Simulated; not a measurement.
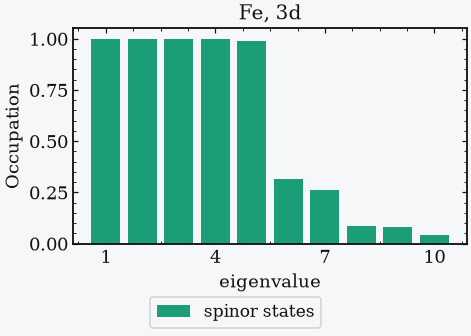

Eigenvalues of the local occupation matrix of the d shell (Löwdin-orthogonalised atomic projectors).

Calculation on FeClO, space group Pmmn (No. 59), 6 atoms in the cell, FeClO type.

Method: DFT PBEsol+U, spin-orbit coupling, plane waves, PAW, Ueff = 8 eV on Fe atom 1 d; Ueff = 8 eV on Fe atom 2 d, 6×5×3 k mesh, Gaussian smearing of 0.05 eV.

Q: What configuration do these occupations show?

A: Counting eigenvalues over 0.6 as filled, Fe has 5 filled d states (d⁵); the eigenvalues sum to 5.8. The small eigenvalues come from mixing with neighbours' orbitals.

The run is magnetic, with a net spin moment of 8.7 μB a cell, so time reversal doesn't pair the spinor levels. Start of the run: canted directions free. Such runs often end in metastable states, so this need not be the lowest one. The atoms aren't at rest in this cell (largest force 1.5 eV/Å), so the relaxed material can differ. The cell is at 14 GPa in this functional.

The run behind this (6 atoms in its input) took 3.7 min of wall time on 4 threads of Arm Neoverse V1, with a peak memory of 1.4 GiB. The host was shared, so the time is rough. The program was a development build.
